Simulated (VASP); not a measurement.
# Band structure of GaCuSe₂

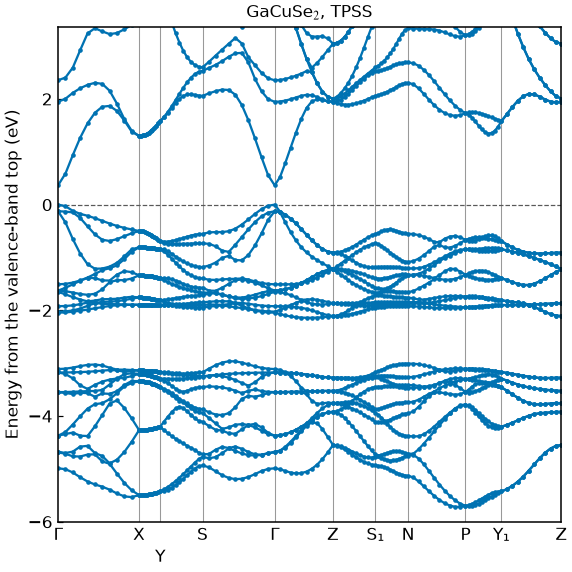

GaCuSe₂ (space group I4̄2d, No. 122), with a = 5.619 Å and c = 11.026 Å. The bands below were taken from a TPSS calculation by VASP (4 × 4 × 4 k-points). Dots are the computed points. Zero is the top of the valence band.

Both band edges lie at Γ on this path. The smallest gap on the path, 0.37 eV, is a vertical one to within 0.01 eV. The top valence bands (10 of them) reach down to −2.1 eV. A gap of 0.8 eV parts them from the next set. Spin–orbit coupling isn't included.

Run time: 3.9 min on 8 MPI ranks of Intel Xeon 6975P-C (Granite Rapids), shared host (VASP, SCF and bands, TPSS, GaCuSe2, 8 atoms, k-mesh 4×4×4, cutoff 400 eV).
